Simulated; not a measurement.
# ZnS: projected density of states

ZnS in the hexagonal space group P6₃mc; a = 3.811 Å and c = 6.234 Å. Calculated with the PBE functional (a plane-wave cutoff of 420 eV and 12 × 12 × 6 k-points). The curves are smoothed (Gaussian, σ = 0.1 eV). Zero is the top of the valence band. Bands go on below the plot. Much of the empty weight without a curve is what the projection leaves unassigned; the run counts them as Zn 4p, though other empty shells have a part in them.

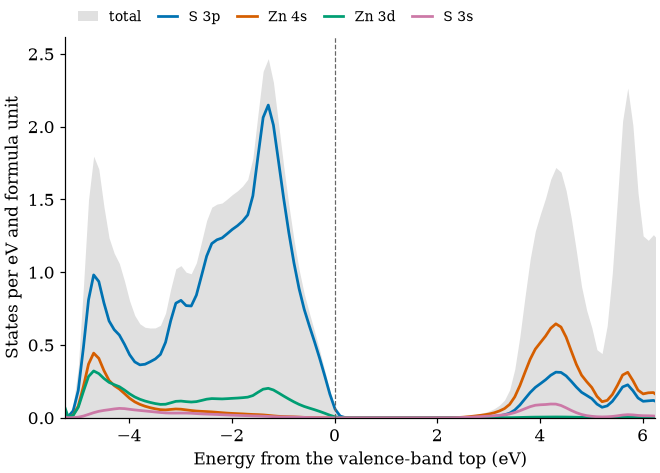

The uppermost 1 eV of the filled states is mainly S 3p (87 %). The gap is 2.2 eV wide. The tallest filled peak in the plot stands near −1.3 eV and is mostly S 3p (87 %).

PBE as a rule gives too small a gap.

Measured cost: 5.6 s on 4 threads of Intel Xeon 6975P-C (Granite Rapids), shared host (SCF, bands and DOS, PBE, ZnS, 4 atoms, k-mesh 12×12×6, cutoff 420 eV, dense mesh 12×12×6).
